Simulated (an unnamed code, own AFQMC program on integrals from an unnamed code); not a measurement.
# CH₅Al (singlet): AFQMC on the coupled-cluster ladder at scale of all distances = 1.482, 6-31G, part 2 of 3

unnamed code, Gaussian basis, and an in-house AFQMC program on its integrals; all values are calculated; 6-31G, frozen cores. Earlier steps stand in the parts before.

## 11. Phaseless AFQMC, single-determinant trial on RHF

It reads the integrals that the CCSD(T) run on this determinant wrote.

Launch:

```console
$ afqmc ham --method phaseless --trial hf --walkers 120 --populations 1 --least-time 40 --time-step 0.005 --steps-per-block 20 --equilibration-blocks 160 --max-blocks 600 --target-error 0.00252 --factor-cut 1e-05 --seed 5540 --taylor-order 6
```

Log:

```text
orbitals 26  electrons 6 6  factors 168 of 425
reference energy -282.15944276 Eh
CCSD correlation -0.26069417 Eh in 16 cycles, weight of the determinant in the CISD state 0.7311
energy of the start -282.159443 Eh
 block  time / (1/Eh)  mean weight  energy / Eh
     1     0.100  1.0012  -282.187209
     2     0.200  1.0014  -282.212708
     3     0.300  1.0024  -282.240598
     4     0.400  1.0011  -282.280134
     5     0.500  1.0010  -282.305021
     6     0.600  1.0006  -282.313163
     7     0.700  1.0013  -282.318299
     8     0.800  1.0014  -282.323124
     9     0.900  1.0004  -282.327712
    10     1.000  1.0008  -282.334141
    20     2.000  1.0008  -282.363397
    39     3.900  0.9987  -282.408585
    58     5.800  0.9993  -282.385381
    77     7.700  0.9987  -282.475166
    96     9.600  0.9997  -282.462306
   115    11.500  1.0027  -282.404081
   134    13.400  1.0013  -282.417974
   153    15.300  1.0006  -282.404367
   172    17.200  1.0010  -282.455625
   191    19.100  0.9992  -282.399440
   210    21.000  1.0010  -282.401483
   229    22.900  0.9991  -282.458127
   248    24.800  1.0005  -282.434881
   267    26.700  0.9974  -282.406914
   286    28.600  0.9982  -282.399064
   305    30.500  0.9995  -282.409747
   324    32.400  0.9987  -282.390686
   343    34.300  0.9992  -282.440137
   362    36.200  1.0028  -282.440620
   381    38.100  1.0033  -282.492261
   400    40.000  1.0012  -282.410883
   419    41.900  1.0008  -282.439441
   438    43.800  0.9995  -282.395887
   457    45.700  1.0004  -282.429652
   476    47.600  1.0012  -282.474160
   495    49.500  0.9987  -282.409051
   514    51.400  1.0001  -282.400872
   533    53.300  1.0009  -282.582368
   552    55.200  0.9996  -282.385586
   571    57.100  0.9991  -282.413039
   590    59.000  0.9990  -282.455576
   609    60.900  0.9982  -282.366510
   628    62.800  1.0000  -282.421687
   647    64.700  0.9995  -282.435359
   666    66.600  0.9983  -282.434890
   685    68.500  0.9995  -282.411529
   704    70.400  1.0008  -282.472451
   723    72.300  1.0010  -282.431387
   742    74.200  1.0009  -282.462263
blocks merged  error / Eh  count
     1  0.001554  600
     2  0.002080  300
     4  0.002706  150
     8  0.003355  75
    16  0.004274  37
    32  0.004494  18
    64  0.005150  9
energy -282.434169 +/- 0.004494 Eh
```

Energy -7685.4253 ± 0.1223 eV. Caveats: constraint bias not in the error; error above the target.

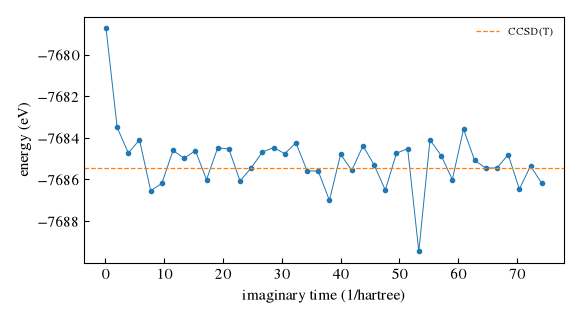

Block energies along the walk.

## 12. Phaseless AFQMC, first-order trial on RHF (settings varied)

It reads the integrals that the CCSD(T) run on this determinant wrote.

Launch:

```console
$ afqmc ham --method phaseless --trial mp1 --walkers 160 --populations 1 --least-time 40 --time-step 0.0025 --steps-per-block 50 --equilibration-blocks 24 --max-blocks 160 --target-error 0.00168 --factor-cut 1e-05 --seed 6167 --taylor-order 4
```

Log:

```text
orbitals 26  electrons 6 6  factors 168 of 425
reference energy -282.15944276 Eh
CCSD correlation -0.26069417 Eh in 16 cycles, weight of the determinant in the CISD state 0.7311
energy of the start -282.358147 Eh
 block  time / (1/Eh)  mean weight  energy / Eh
     1     0.125  1.0000  -282.358195
     2     0.250  1.0002  -282.360575
     3     0.375  1.0002  -282.365189
     4     0.500  0.9996  -282.368712
     5     0.625  0.9998  -282.372422
     6     0.750  1.0006  -282.376248
     7     0.875  1.0001  -282.379445
     8     1.000  0.9998  -282.381818
     9     1.125  1.0002  -282.384123
    10     1.250  0.9999  -282.388686
    13     1.625  1.0000  -282.394831
    17     2.125  1.0001  -282.402535
    21     2.625  1.0001  -282.415557
    25     3.125  0.9997  -282.405037
    29     3.625  0.9998  -282.411667
    33     4.125  0.9998  -282.410953
    37     4.625  1.0002  -282.422219
    41     5.125  0.9996  -282.423954
    45     5.625  0.9997  -282.429365
    49     6.125  0.9999  -282.428665
    53     6.625  0.9995  -282.427210
    57     7.125  0.9998  -282.431137
    61     7.625  1.0001  -282.422253
    65     8.125  1.0002  -282.427193
    69     8.625  0.9999  -282.427495
    73     9.125  1.0003  -282.420905
    77     9.625  1.0001  -282.425310
    81    10.125  1.0002  -282.444085
    85    10.625  1.0000  -282.429933
    89    11.125  0.9997  -282.427056
    93    11.625  1.0002  -282.422848
    97    12.125  0.9997  -282.418975
   101    12.625  0.9999  -282.430299
   105    13.125  0.9997  -282.427364
   109    13.625  0.9999  -282.423405
   113    14.125  1.0000  -282.434714
   117    14.625  1.0001  -282.428683
   121    15.125  0.9999  -282.433325
   125    15.625  0.9997  -282.424550
   129    16.125  0.9998  -282.434987
   133    16.625  0.9999  -282.443128
   137    17.125  1.0014  -282.437749
   141    17.625  0.9998  -282.431940
   145    18.125  0.9998  -282.422289
   149    18.625  1.0003  -282.432376
   153    19.125  1.0004  -282.416152
   157    19.625  0.9995  -282.433163
   161    20.125  1.0002  -282.425553
   165    20.625  0.9997  -282.433355
   169    21.125  1.0000  -282.427010
   173    21.625  1.0001  -282.425071
   177    22.125  1.0000  -282.422938
   181    22.625  1.0001  -282.420337
blocks merged  error / Eh  count
     1  0.000556  160
     2  0.000747  80
     4  0.000986  40
     8  0.001220  20
    16  0.001584  10
energy -282.426854 +/- 0.001220 Eh
```

Energy -7685.2262 ± 0.0332 eV. The run doesn't count as converged. Caveats: constraint bias not in the error; error not settled. The error still grows with block length (0.0268 to 0.0431 eV), so the bar may be too small.

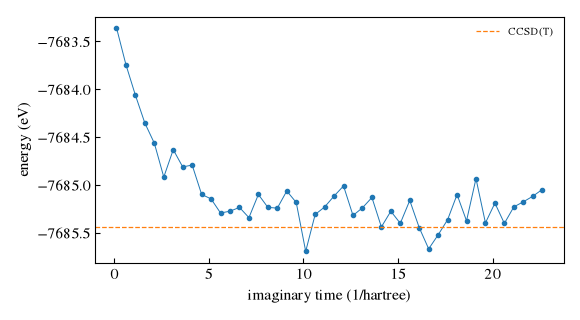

Block energies along the walk.

## 13. Phaseless AFQMC, single-determinant trial on RHF (settings varied)

It reads the integrals that the CCSD(T) run on this determinant wrote.

Launch:

```console
$ afqmc ham --method phaseless --trial hf --walkers 20 --populations 1 --least-time 40 --time-step 0.02 --steps-per-block 10 --equilibration-blocks 50 --max-blocks 200 --target-error 0.00168 --factor-cut 1e-05 --seed 2648 --taylor-order 8
```

Log:

```text
orbitals 26  electrons 6 6  factors 168 of 425
reference energy -282.15944276 Eh
CCSD correlation -0.26069417 Eh in 16 cycles, weight of the determinant in the CISD state 0.7311
energy of the start -282.159443 Eh
 block  time / (1/Eh)  mean weight  energy / Eh
     1     0.200  1.0040  -282.203070
     2     0.400  0.9998  -282.227816
     3     0.600  1.0095  -282.257414
     4     0.800  1.0264  -282.313404
     5     1.000  0.9844  -282.344497
     6     1.200  1.0208  -282.397167
     7     1.400  1.0274  -282.382250
     8     1.600  1.0234  -282.395179
     9     1.800  1.0014  -282.369950
    10     2.000  1.0341  -282.370941
    13     2.600  0.9976  -282.326639
    19     3.800  1.0070  -282.382901
    25     5.000  1.0205  -282.391028
    31     6.200  1.0030  -282.528085
    37     7.400  1.0033  -282.366817
    43     8.600  1.0016  -282.365137
    49     9.800  0.9946  -282.366143
    55    11.000  0.9993  -282.427456
    61    12.200  1.0064  -282.315551
    67    13.400  0.9915  -282.447819
    73    14.600  1.0016  -282.392894
    79    15.800  0.9948  -282.404933
    85    17.000  1.0232  -282.391313
    91    18.200  1.0102  -282.334812
    97    19.400  1.0025  -282.402383
   103    20.600  1.0125  -282.461864
   109    21.800  1.0099  -282.325064
   115    23.000  1.0188  -282.528152
   121    24.200  0.9882  -282.426091
   127    25.400  0.9959  -282.467776
   133    26.600  0.9797  -282.356958
   139    27.800  0.9930  -282.384544
   145    29.000  1.0108  -282.438155
   151    30.200  1.0142  -282.421460
   157    31.400  1.0114  -282.448153
   163    32.600  0.9927  -282.423160
   169    33.800  1.0030  -282.364926
   175    35.000  1.0031  -282.371038
   181    36.200  0.9969  -282.367032
   187    37.400  1.0136  -282.439737
   193    38.600  1.0145  -282.477778
   199    39.800  0.9992  -282.466935
   205    41.000  1.0089  -282.480330
   211    42.200  1.0289  -282.633915
   217    43.400  0.9952  -282.359225
   223    44.600  0.9993  -282.454407
   229    45.800  0.9877  -282.404781
   235    47.000  1.0016  -282.515615
   241    48.200  1.0042  -282.551669
   247    49.400  0.9925  -282.348426
blocks merged  error / Eh  count
     1  0.005513  200
     2  0.007337  100
     4  0.009021  50
     8  0.010698  25
    16  0.009096  12
energy -282.423923 +/- 0.010698 Eh
```

Energy -7685.1464 ± 0.2911 eV. The run doesn't count as converged. Caveats: constraint bias not in the error; error above the target.

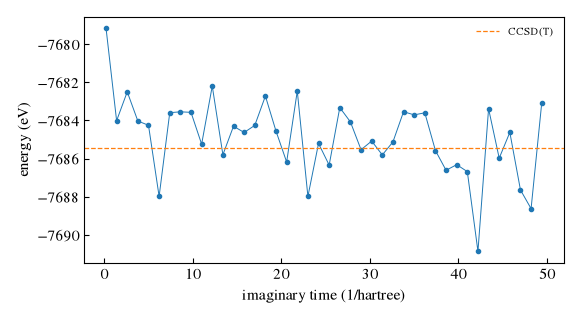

Block energies along the walk.

## 14. UHF

in.yaml reads:

```yaml
crystal:
  periodic: [false, false, false]
  atoms:
    - {symbol: Al, position_ang: [0.000000, 0.000255, 0.973075]}
    - {symbol: C, position_ang: [0.000000, -0.009827, -1.918033]}
    - {symbol: H, position_ang: [0.000000, 2.051191, 2.135467]}
    - {symbol: H, position_ang: [0.000000, -2.004626, 2.212319]}
    - {symbol: H, position_ang: [0.000000, -1.497618, -2.554701]}
    - {symbol: H, position_ang: [-1.296663, 0.780670, -2.492945]}
    - {symbol: H, position_ang: [1.296663, 0.780670, -2.492945]}
basis:
  gaussian: {orbitals: 6-31G}
magnetization: {spin_polarized: true, initial_magnetization: 0}
hamiltonian: {xc: hf}
output: {orbitals: {seedname: orbitals}}
```

Launch:

```console
$ dft run in.yaml --threads 1 --pin off --events-out ev --progress --plain --max-ram 1382MiB
```

Log, shortened:

```text
Functional definition: HF
  name "HF"
  cite "Fock, Z. Phys. 61, 126 (1930) doi:10.1007/BF01340294"
  parent pbe
[...]
425 factors; integrals over basis functions are off by at most 3.1e-4 eV
[...]
mean field -7678.85291644 eV, -282.1926397659 hartree, gradient 2.0e-5 eV, S^2 1.359275; 7 other end points of the search recorded, 0 dependent functions left out
reference -7678.85291644 eV, -282.1926397659 hartree; 12, 12 occupied and 20, 20 virtual orbitals, 425 factors
Total energy: -7678.85291644 eV, -282.1926397659 hartree
```

It took 0.81 s on 1 thread of Arm Neoverse V2, shared host.

From the report: ⟨S²⟩ of the determinant 1.359 (pure singlet: 0.00). The determinant is far from a pure spin state, so its energy mixes those of several spin states (harmless only where they are near-degenerate, as at dissociation).

## 15. CCSD(T) on UHF

in.yaml: that of step 14 with these lines changed.

```diff
@@ -13,3 +13,2 @@
 magnetization: {spin_polarized: true, initial_magnetization: 0}
-hamiltonian: {xc: hf}
-output: {orbitals: {seedname: orbitals}}
+correlation: {method: ccsd_t, electrons: outside_noble_gas, hamiltonian_folder: ham}
```

Same command.

Log, shortened:

```text
Functional definition: HF
  name "HF"
  cite "Fock, Z. Phys. 61, 126 (1930) doi:10.1007/BF01340294"
  parent pbe
[...]
425 factors; integrals over basis functions are off by at most 3.1e-4 eV
[...]
mean field -7678.85291644 eV, -282.1926397659 hartree, gradient 2.4e-6 eV, S^2 1.359276; 18 other end points of the search recorded, 0 dependent functions left out
determinant -7678.85291644 eV, -282.1926397659 hartree, with singles and doubles -7684.81992726 eV, -282.4119233686 hartree
[...]
reference -7678.85291644 eV, -282.1926397659 hartree; 6, 6 occupied and 20, 20 virtual orbitals, 425 factors
second order -3.65397892 eV of doubles, -0.00000000 eV of singles
cycle   1  -6.06177245 eV  change    2.1e-6 eV  update   2.4e-6
perturbative correction -0.30979877 eV, -0.0113848949 hartree
WARN: the results are in doubt because among natural orbitals full CI differs from the method by -0.147 eV
Total energy: -7685.22448766 eV, -282.4267906893 hartree
In doubt: among natural orbitals full CI differs from the method by -0.147 eV
```

Run time: 4.4 s. Hardware: 1 thread of Arm Neoverse V2, shared host.

From the report: ⟨S²⟩ of the determinant 1.359 (pure singlet: 0.00); correlation -6.3716 eV; T1 0.105; largest double amplitude 0.13. The determinant is far from a pure spin state, so its energy mixes those of several spin states (harmless only where they are near-degenerate, as at dissociation). The program marks this result as in doubt; its last lines say why.

This run also writes the integrals to the folder ham.

## 16. CCSDT(Q) on UHF

in.yaml: that of step 15 with these lines changed.

```diff
@@ -13,2 +13,2 @@
 magnetization: {spin_polarized: true, initial_magnetization: 0}
-correlation: {method: ccsd_t, electrons: outside_noble_gas, hamiltonian_folder: ham}
+correlation: {method: ccsdt_q, electrons: outside_noble_gas}
```

Launched as before.

Log, shortened:

```text
Functional definition: HF
  name "HF"
  cite "Fock, Z. Phys. 61, 126 (1930) doi:10.1007/BF01340294"
  parent pbe
[...]
732 factors; integrals over basis functions are off by at most 1.4e-7 eV
[...]
mean field -7678.85301319 eV, -282.1926433213 hartree, gradient 4.1e-6 eV, S^2 1.359264; 17 other end points of the search recorded, 0 dependent functions left out
[...]
reference -7678.85301319 eV, -282.1926433213 hartree; 6, 6 occupied and 20, 20 virtual orbitals, 732 factors
second order -3.65405514 eV of doubles, -0.00000000 eV of singles
cycle   1  -4.42295901 eV  change   -7.7e-1 eV  update   1.4e-1
[...]
cycle  32  -6.61988847 eV  change   -7.3e-7 eV  update   1.9e-7
perturbative correction -0.05534838 eV, -0.0020340153 hartree
Total energy: -7685.52825004 eV, -282.4379537507 hartree
```

It took 14 s on 1 thread of Arm Neoverse V2, shared host.

From the report: ⟨S²⟩ of the determinant 1.359 (pure singlet: 0.00); correlation -6.6752 eV; T1 0.137; largest double amplitude 0.21. The determinant is far from a pure spin state, so its energy mixes those of several spin states (harmless only where they are near-degenerate, as at dissociation).

## 17. Phaseless AFQMC, CISD trial on UHF

It reads the integrals that the CCSD(T) run on this determinant wrote.

Launch:

```console
$ afqmc ham --method phaseless --trial cisd --walkers 60 --populations 1 --least-time 40 --time-step 0.005 --steps-per-block 50 --equilibration-blocks 40 --max-blocks 300 --target-error 0.00084 --factor-cut 1e-05 --start spin_pure --seed 909 --release-times 0.24,0.51,0.99,1.62,2.4 --release-step 0.03 --release-every 4 --taylor-order 6
```

Log:

```text
orbitals 26  electrons 6 6  factors 168 of 425
reference energy -282.19263977 Eh
CCSD correlation -0.22276559 Eh in 21 cycles, weight of the determinant in the CISD state 0.5787
energy of the start -282.337569 Eh
 block  time / (1/Eh)  mean weight  energy / Eh
     1     0.250  1.0000  -282.359735
     2     0.500  1.0012  -282.371128
     3     0.750  0.9986  -282.385904
     4     1.000  0.9994  -282.390625
     5     1.250  1.0008  -282.401352
     6     1.500  1.0021  -282.400205
     7     1.750  1.0016  -282.405082
     8     2.000  1.0011  -282.409144
     9     2.250  0.9999  -282.414092
    10     2.500  1.0005  -282.404759
    17     4.250  1.0004  -282.418710
    25     6.250  1.0005  -282.462965
    33     8.250  1.0000  -282.421071
    41    10.250  0.9994  -282.431339
    49    12.250  0.9997  -282.429677
    57    14.250  1.0003  -282.452801
    65    16.250  0.9980  -282.426830
    73    18.250  0.9999  -282.445861
    81    20.250  1.0010  -282.437272
    89    22.250  0.9989  -282.427017
    97    24.250  1.0007  -282.435605
   105    26.250  0.9987  -282.434460
   113    28.250  1.0004  -282.420142
   121    30.250  0.9989  -282.424956
   129    32.250  1.0004  -282.426961
   137    34.250  1.0006  -282.441811
   145    36.250  1.0000  -282.447218
   153    38.250  0.9987  -282.455459
   161    40.250  1.0016  -282.419528
   169    42.250  0.9999  -282.433875
   177    44.250  0.9999  -282.424000
   185    46.250  1.0005  -282.413059
   193    48.250  1.0007  -282.472084
   201    50.250  0.9991  -282.434489
   209    52.250  0.9990  -282.430159
   217    54.250  0.9998  -282.412808
   225    56.250  1.0007  -282.421131
   233    58.250  0.9978  -282.427154
   241    60.250  0.9999  -282.435655
   249    62.250  1.0029  -282.447549
   257    64.250  0.9993  -282.445082
   265    66.250  0.9997  -282.435060
   273    68.250  0.9998  -282.401267
   281    70.250  1.0008  -282.438118
   289    72.250  1.0015  -282.444565
   297    74.250  0.9967  -282.415057
   305    76.250  0.9992  -282.428194
   313    78.250  1.0006  -282.441398
   321    80.250  1.0008  -282.423378
   329    82.250  0.9982  -282.431119
   337    84.250  0.9999  -282.475830
blocks merged  error / Eh  count
     1  0.000906  300
     2  0.001181  150
     4  0.001497  75
     8  0.001918  37
    16  0.001654  18
    32  0.001569  9
released: time / (1/Eh)  energy / Eh  error  mean overlap
  0.24  -282.436269  0.002244  0.9979
  0.51  -282.435272  0.001928  1.0060
  0.99  -282.435047  0.002426  1.0158
  1.62  -282.433515  0.002222  1.0526
  2.40  -282.436510  0.002531  1.0486
energy -282.434869 +/- 0.001918 Eh
```

Energy -7685.4443 ± 0.0522 eV. Caveats: constraint bias not in the error; error above the target; large difference.

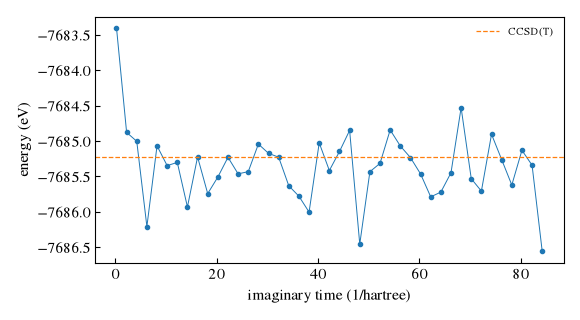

Block energies along the walk.

[end of part 2 of 3]
